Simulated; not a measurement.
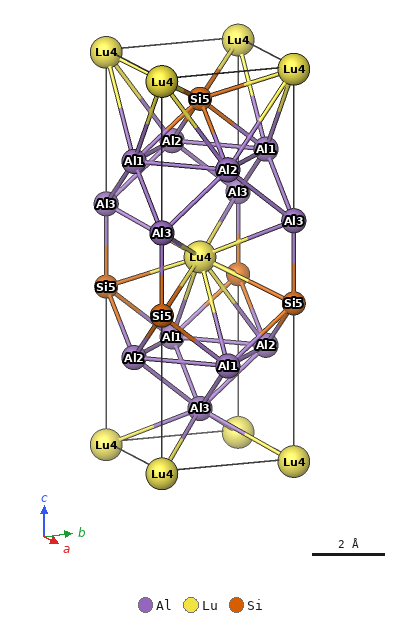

**Figure 1.** The input geometry (ball-and-stick view of the cell 2 times as large as that of the calculation, set on its symmetry axes, seen slightly off an axis; atoms are numbered from 1 in the order of the input). An atom can appear more than once, as a periodic image.

# LuAl₃Si: geometry relaxation (part 1 of 2)

- system: LuAl₃Si (5 atoms in the cell)
- method: DFT PBEsol, scalar-relativistic, plane waves, PAW, no spin polarisation

The structure derives from a Materials Project entry. It belongs to a series of runs on one base structure; here: Eu -> Lu on all its sites, cell and atoms relaxed. Figures and captions count atoms from 1; the log counts them from 0 in places.

**The input**
```yaml
crystal:
  lattice:
    - [-2.0077823231, 2.0077823231, 5.6414760143]
    - [2.0077823231, -2.0077823231, 5.6414760143]
    - [2.0077823231, 2.0077823231, -5.6414760143]
  atoms:
    - { symbol: Al, position: [0.7521776534, 0.2521776534, 0.5] }
    - { symbol: Al, position: [0.2521776534, 0.7521776534, 0.5] }
    - { symbol: Al, position: [0.6067192207, 0.6067192207, 0.0] }
    - { symbol: Lu, position: [0.9929097429, 0.9929097429, 0.0] }
    - { symbol: Si, position: [0.3960167295, 0.3960167295, 0.0] }
basis:
  ecutwfc: 420
kpoints:
  mp_grid: { grid: [12, 12, 12] }
hamiltonian:
  xc: pbesol
scf:
  occupations: { method: gaussian, width: 0.05 }
output:
  forces: true
  stress: true
  eigenvalues: true
relax:
  adjacent_minimum: "off"
  f_tol: 0.01
  max_steps: 50
  cell: { stress_tol: 0.1 }
```

Run on 8 threads of Arm Neoverse V1, 24 GiB of memory available, shared host.

Run as:
```bash
dft run input.yaml --threads 8 --pin off --max-ram 14336MiB --backend cpu --events-out ev --progress --plain --runs-dir out
```

**What the program printed**
```
basis.fft_grid_basis auto: the FFT boxes are laid along the combinations [[1, 0, 1], [0, 1, 1], [0, 0, 1]] of the cell's own vectors, 4.016, 4.016 and 6.316 Å long. The dense box has 27×27×45 points. Along the cell's own vectors, as sized, it would have 45×45×45, 2.78 times as many. Of the 8 symmetry operations that the crystal satisfies within crystal.symmetry.tolerance (time reversal apart; of a slab, those that keep its plane) the dense box along the cell's own vectors carries 8, and the one as laid loses 6 of those. basis.fft_grid_basis: typed keeps the cell's own vectors: state it where this run's energies or levels are differenced outside the engine with another run's, or held beside a run that keeps those vectors.
Engine: dft, aarch64-unknown-linux-gnu
Pseudopotentials: kind: paw
Pseudopotential: Al, paw, valence charge 3, recommended cutoff 420 eV (normal), Al.paw
Pseudopotential: Lu, paw, valence charge 25, recommended cutoff 420 eV (normal), Lu.paw
Pseudopotential: Si, paw, valence charge 4, recommended cutoff 420 eV (normal), Si.paw
Functional definition: PBEsol
  exchange = pbesol_x
  correlation = pbesol_c
Crystal: 5 atoms, lattice volume = 90.967 Å³
Basis set: ecut = 420 eV, 1791 PW (Γ), FFT grids on a1+a3, a2+a3, a3, exchange–correlation on 54×54×90 points (8 copies of the dense FFT grid, shifted against one another)
Bands: 24, of which v1, the nominal top of the filled ones, is band 19 counted from 1 (18 counted from 0)
Symmetry: 8 space group operations
Space group: I4mm (ITA 107), of the structure as read, at distance tolerance 4.5e-5 Å
k-points: 163 of 1728 (time reversal used)
Non-local potential: Al, projectors of the file, l = 0: 2, l = 1: 2, l = 2: 1
Non-local potential: Lu, projectors of the file, l = 0: 3, l = 1: 2, l = 2: 2, l = 3: 3
Non-local potential: Si, projectors of the file, l = 0: 2, l = 1: 2, l = 2: 2
PAW form: soft (Blöchl's): semilocal exchange-correlation on the pseudo side does not see the compensation charge
PAW frozen core: Al, regenerated for the run's functional, and the local potential with it (the file was generated under x = pbe(κ = 0.804, μ = 0.2195149727645171), c = pbe(β = 0.06672455060314922))
PAW frozen core: Lu, regenerated for the run's functional, and the local potential with it (the file was generated under x = pbe(κ = 0.804, μ = 0.2195149727645171), c = pbe(β = 0.06672455060314922))
PAW frozen core: Si, regenerated for the run's functional, and the local potential with it (the file was generated under x = pbe(κ = 0.804, μ = 0.2195149727645171), c = pbe(β = 0.06672455060314922))
PAW one-centre angular grid: Al, 110 points (default); XC on 64 Gauss nodes
PAW one-centre angular grid: Lu, 590 points (default); XC on 64 Gauss nodes
PAW one-centre angular grid: Si, 110 points (default); XC on 64 Gauss nodes
Initial density: superposition of atomic densities (neutral atoms: chi_scale 0, normalization atom), corrected by the library's trained network
Initial wavefunctions: pseudopotential atomic-orbital guess
Functional: x = pbesol(κ = 0.804, μ = 0.12345679012345678), c = pbesol(β = 0.046)
SCF iter   1: F=—  HF=-16807.590603 eV  |F-HF|=—  |Δ(HF+E_count)|=         —  Δρ=3.47e-3  dr2=4.32e-2  ethr=1.77e-3  ⟨swp⟩=7.3  Hψ=21510  notcnv=0
preconditioner: auto → Kerker (q_TF=auto, 2.359 Å⁻¹)  [metal: Δε(μ)=0.008 eV  Ē_g=6.761 eV  σ=0.050 eV  W_gap=0.09  n_scr=24 (ndim 8)  ℏωp=21.3 eV  f_vac=0.000  D(μ)=2.55/eV (n_scr^D=16)]
SCF iter   2: F=—  HF=-16807.584904 eV  |F-HF|=—  |Δ(HF+E_count)|=   5.70e-3  Δρ=2.02e-3  dr2=1.54e-2  ethr=1.14e-4  ⟨swp⟩=1.9  Hψ=5907  notcnv=0  defer=39
SCF iter   3: F=—  HF=-16807.584494 eV  |F-HF|=—  |Δ(HF+E_count)|=   4.10e-4  Δρ=1.53e-3  dr2=1.88e-3  ethr=4.06e-5  ⟨swp⟩=2.3  Hψ=6935  notcnv=0  defer=43
SCF iter   4: F=—  HF=-16807.581153 eV  |F-HF|=—  |Δ(HF+E_count)|=   3.34e-3  Δρ=3.59e-4  dr2=1.34e-4  ethr=4.94e-6  ⟨swp⟩=2.5  Hψ=7364  notcnv=0  defer=39
SCF iter   5: F=—  HF=-16807.581129 eV  |F-HF|=—  |Δ(HF+E_count)|=   2.44e-5  Δρ=1.50e-4  dr2=2.01e-5  ethr=3.52e-7  ⟨swp⟩=2.0  Hψ=8128  notcnv=0  defer=100
SCF iter   6: F=—  HF=-16807.581151 eV  |F-HF|=—  |Δ(HF+E_count)|=   2.20e-5  Δρ=2.61e-5  dr2=1.12e-6  ethr=5.30e-8  ⟨swp⟩=2.0  Hψ=6914  notcnv=0  defer=100
SCF iter   7: F=—  HF=-16807.581151 eV  |F-HF|=—  |Δ(HF+E_count)|=   2.26e-7  Δρ=8.39e-6  dr2=9.74e-8  ethr=2.63e-10  ⟨swp⟩=8.1  Hψ=24367  notcnv=0
SCF iter   8: F=-16807.581151 eV  HF=-16807.581151 eV  |F-HF|=5.37e-9  |Δ(HF+E_count)|=   2.15e-7  Δρ=3.22e-6  dr2=8.06e-9  ethr=2.56e-10  ⟨swp⟩=6.5  Hψ=19062  notcnv=0
SCF 1 converged in 8 iterations: F = -16807.581151 eV  dr2 = 8.06e-9
  greatest PAW one-centre occupation: 0.998 electrons in one spin orbital (limit 2), on the Lu atom at site 3 (counted from 0), in its partial waves of l = 0
relax step   1: F+E_penalty+E_count = -16807.58115066 eV  Δ(F+E_penalty+E_count) = +0.000e0 eV  max|allowed force component| = 6.127e-2 eV/Å  Δτ_max = 0.0000 Å  P = +0.016 GPa  Ω = 90.967 Å³  (8 SCF iters, dr2 threshold 1.00e-7 eV, accepted)
Crystal: 5 atoms, lattice volume = 90.830 Å³
Basis set: ecut = 420 eV, 1799 PW (Γ), FFT grids on a1+a3, a2+a3, a3, exchange–correlation on 54×54×90 points (8 copies of the dense FFT grid, shifted against one another)
Initial density: handed on by an earlier stage of this run
Initial wavefunctions: those handed on with the density
iter 1 solved again at ethr=1.29e-6 eV; its pass at ethr=3.10e-3 eV (dr2=4.89e-4 eV) is discarded
SCF iter   1: F=—  HF=-16807.582727 eV  |F-HF|=—  |Δ(HF+E_count)|=         —  Δρ=4.74e-4  dr2=5.29e-4  ethr=1.29e-6  ⟨swp⟩=2.3  Hψ=24307  notcnv=0
preconditioner: auto → Kerker (q_TF=auto, 2.359 Å⁻¹)  [metal: Δε(μ)=0.015 eV  Ē_g=6.729 eV  σ=0.050 eV  W_gap=0.17  n_scr=24 (ndim 8)  ℏωp=21.3 eV  f_vac=0.000  D(μ)=2.62/eV (n_scr^D=16)]
SCF iter   2: F=—  HF=-16807.582643 eV  |F-HF|=—  |Δ(HF+E_count)|=   8.38e-5  Δρ=2.87e-4  dr2=2.10e-4  ethr=1.29e-6  ⟨swp⟩=1.0  Hψ=3915  notcnv=0
SCF iter   3: F=—  HF=-16807.582619 eV  |F-HF|=—  |Δ(HF+E_count)|=   2.45e-5  Δρ=7.42e-5  dr2=5.02e-6  ethr=5.54e-7  ⟨swp⟩=2.7  Hψ=6760  notcnv=0
SCF iter   4: F=—  HF=-16807.582614 eV  |F-HF|=—  |Δ(HF+E_count)|=   4.47e-6  Δρ=3.72e-5  dr2=1.28e-6  ethr=1.32e-9  ⟨swp⟩=10.0  Hψ=27741  notcnv=0
SCF iter   5: F=-16807.582613 eV  HF=-16807.582613 eV  |F-HF|=1.48e-7  |Δ(HF+E_count)|=   7.24e-7  Δρ=1.32e-5  dr2=1.92e-7  ethr=1.32e-9  ⟨swp⟩=6.9  Hψ=20370  notcnv=0
SCF 2 converged in 5 iterations: F = -16807.582613 eV  dr2 = 1.92e-7
relax step   2: F+E_penalty+E_count = -16807.58261335 eV  Δ(F+E_penalty+E_count) = -1.463e-3 eV  max|allowed force component| = 1.452e-2 eV/Å  Δτ_max = 0.0068 Å  P = +0.141 GPa  Ω = 90.830 Å³  energy of the carried Pulay correction = +4.329e-5 eV  (5 SCF iters, dr2 threshold 5.00e-7 eV, accepted)
Crystal: 5 atoms, lattice volume = 91.025 Å³
iter 1 solved again at ethr=2.38e-6 eV; its pass at ethr=3.10e-3 eV (dr2=9.05e-4 eV) is discarded
SCF iter   1: F=—  HF=-16807.583258 eV  |F-HF|=—  |Δ(HF+E_count)|=         —  Δρ=5.88e-4  dr2=9.47e-4  ethr=2.38e-6  ⟨swp⟩=2.1  Hψ=24638  notcnv=0
preconditioner: auto → Kerker (q_TF=auto, 2.359 Å⁻¹)  [metal: Δε(μ)=0.003 eV  Ē_g=6.723 eV  σ=0.050 eV  W_gap=0.03  n_scr=24 (ndim 8)  ℏωp=21.3 eV  f_vac=0.000  D(μ)=2.63/eV (n_scr^D=24)]
SCF iter   2: F=—  HF=-16807.583108 eV  |F-HF|=—  |Δ(HF+E_count)|=   1.50e-4  Δρ=3.62e-4  dr2=4.00e-4  ethr=2.38e-6  ⟨swp⟩=1.0  Hψ=3913  notcnv=0
SCF iter   3: F=—  HF=-16807.583023 eV  |F-HF|=—  |Δ(HF+E_count)|=   8.55e-5  Δρ=8.88e-5  dr2=5.01e-6  ethr=1.05e-6  ⟨swp⟩=2.5  Hψ=6598  notcnv=0
SCF iter   4: F=—  HF=-16807.583038 eV  |F-HF|=—  |Δ(HF+E_count)|=   1.53e-5  Δρ=6.41e-5  dr2=3.24e-6  ethr=1.32e-8  ⟨swp⟩=3.0  Hψ=8387  notcnv=0
SCF iter   5: F=—  HF=-16807.583036 eV  |F-HF|=—  |Δ(HF+E_count)|=   1.81e-6  Δρ=2.02e-5  dr2=6.38e-7  ethr=8.53e-9  ⟨swp⟩=2.2  Hψ=7197  notcnv=0
SCF iter   6: F=-16807.583036 eV  HF=-16807.583036 eV  |F-HF|=1.20e-7  |Δ(HF+E_count)|=   2.01e-7  Δρ=9.18e-6  dr2=1.45e-7  ethr=7.29e-10  ⟨swp⟩=8.0  Hψ=23546  notcnv=0
SCF 3 converged in 6 iterations: F = -16807.583036 eV  dr2 = 1.45e-7
relax step   3: F+E_penalty+E_count = -16807.58303604 eV  Δ(F+E_penalty+E_count) = -4.227e-4 eV  max|allowed force component| = 1.987e-2 eV/Å  Δτ_max = 0.0101 Å  P = -0.021 GPa  Ω = 91.025 Å³  energy of the carried Pulay correction = -1.794e-5 eV  (6 SCF iters, dr2 threshold 2.77e-7 eV, accepted)
Crystal: 5 atoms, lattice volume = 90.978 Å³
iter 1 solved again at ethr=2.57e-7 eV; its pass at ethr=3.10e-3 eV (dr2=9.78e-5 eV) is discarded
SCF iter   1: F=—  HF=-16807.583074 eV  |F-HF|=—  |Δ(HF+E_count)|=         —  Δρ=1.47e-4  dr2=9.97e-5  ethr=2.57e-7  ⟨swp⟩=2.4  Hψ=22300  notcnv=0
preconditioner: auto → Kerker (q_TF=auto, 2.359 Å⁻¹)  [metal: Δε(μ)=0.004 eV  Ē_g=6.720 eV  σ=0.050 eV  W_gap=0.04  n_scr=24 (ndim 8)  ℏωp=21.3 eV  f_vac=0.000  D(μ)=2.60/eV (n_scr^D=16)]
SCF iter   2: F=—  HF=-16807.583080 eV  |F-HF|=—  |Δ(HF+E_count)|=   6.00e-6  Δρ=8.76e-5  dr2=3.72e-5  ethr=2.57e-7  ⟨swp⟩=1.0  Hψ=3920  notcnv=0
SCF iter   3: F=—  HF=-16807.583073 eV  |F-HF|=—  |Δ(HF+E_count)|=   7.95e-6  Δρ=1.82e-5  dr2=2.94e-7  ethr=9.79e-8  ⟨swp⟩=2.0  Hψ=5054  notcnv=0
SCF iter   4: F=—  HF=-16807.583072 eV  |F-HF|=—  |Δ(HF+E_count)|=   7.17e-7  Δρ=9.89e-6  dr2=9.36e-8  ethr=6.49e-11  ⟨swp⟩=9.2  Hψ=27235  notcnv=0
SCF iter   5: F=—  HF=-16807.583072 eV  |F-HF|=—  |Δ(HF+E_count)|=   1.16e-7  Δρ=6.60e-6  dr2=2.67e-8  ethr=2.46e-10  ⟨swp⟩=3.0  Hψ=8151  notcnv=0
SCF iter   6: F=-16807.583072 eV  HF=-16807.583072 eV  |F-HF|=2.79e-9  |Δ(HF+E_count)|=   1.84e-8  Δρ=2.17e-6  dr2=3.23e-9  ethr=6.49e-11  ⟨swp⟩=5.9  Hψ=17791  notcnv=0
SCF 4 converged in 6 iterations: F = -16807.583072 eV  dr2 = 3.23e-9
relax step   4: F+E_penalty+E_count = -16807.58307168 eV  Δ(F+E_penalty+E_count) = -3.564e-5 eV  max|allowed force component| = 4.078e-3 eV/Å  Δτ_max = 0.0018 Å  P = +0.022 GPa  Ω = 90.978 Å³  energy of the carried Pulay correction = -3.433e-6 eV  (6 SCF iters, dr2 threshold 2.47e-8 eV, accepted)
Initial wavefunctions: pseudopotential atomic-orbital guess (no wavefunctions were taken with the density)
iter 1 solved again at ethr=5.65e-8 eV; its pass at ethr=3.10e-3 eV (dr2=2.15e-5 eV) is discarded
SCF iter   1: F=—  HF=-16807.583062 eV  |F-HF|=—  |Δ(HF+E_count)|=         —  Δρ=2.89e-5  dr2=2.25e-8  ethr=5.65e-8  ⟨swp⟩=4.0  Hψ=34659  notcnv=0
preconditioner: auto → Kerker (q_TF=auto, 2.359 Å⁻¹)  [metal: Δε(μ)=0.004 eV  Ē_g=6.720 eV  σ=0.050 eV  W_gap=0.04  n_scr=24 (ndim 8)  ℏωp=21.3 eV  f_vac=0.000  D(μ)=2.59/eV (n_scr^D=16)]
SCF iter   2: F=—  HF=-16807.583081 eV  |F-HF|=—  |Δ(HF+E_count)|=   1.96e-5  Δρ=1.47e-5  dr2=6.61e-9  ethr=5.93e-11  ⟨swp⟩=2.9  Hψ=9170  notcnv=0
SCF iter   3: F=—  HF=-16807.583081 eV  |F-HF|=—  |Δ(HF+E_count)|=   9.02e-8  Δρ=1.31e-6  dr2=4.39e-10  ethr=1.74e-11  ⟨swp⟩=2.0  Hψ=6289  notcnv=0
SCF iter   4: F=—  HF=-16807.583081 eV  |F-HF|=—  |Δ(HF+E_count)|=  6.29e-10  Δρ=6.51e-7  dr2=2.67e-10  ethr=1.00e-12  ⟨swp⟩=7.6  Hψ=21843  notcnv=0
SCF iter   5: F=-16807.583081 eV  HF=-16807.583081 eV  |F-HF|=8.00e-11  |Δ(HF+E_count)|=  2.18e-10  Δρ=2.94e-7  dr2=5.20e-11  ethr=1.00e-12  ⟨swp⟩=5.8  Hψ=17577  notcnv=0
SCF 5 converged in 5 iterations: F = -16807.583081 eV  dr2 = 5.20e-11
relax step   5: F+E_penalty+E_count = -16807.58308116 eV  Δ(F+E_penalty+E_count) = -9.482e-6 eV  max|allowed force component| = 3.994e-3 eV/Å  Δτ_max = 0.0000 Å  P = +0.022 GPa  Ω = 90.978 Å³  stress off target by 2.33e-2 GPa  SCF on the basis re-selected at this cell (its energy is not comparable with the rows above)  (5 SCF iters)
```

Timing: the PBEsol cell relaxation behind this (5 atoms in its input) needed 32 s (wall time) on 8 threads of Arm Neoverse V1. The machine was shared, so the time is rough. The program was a development build.
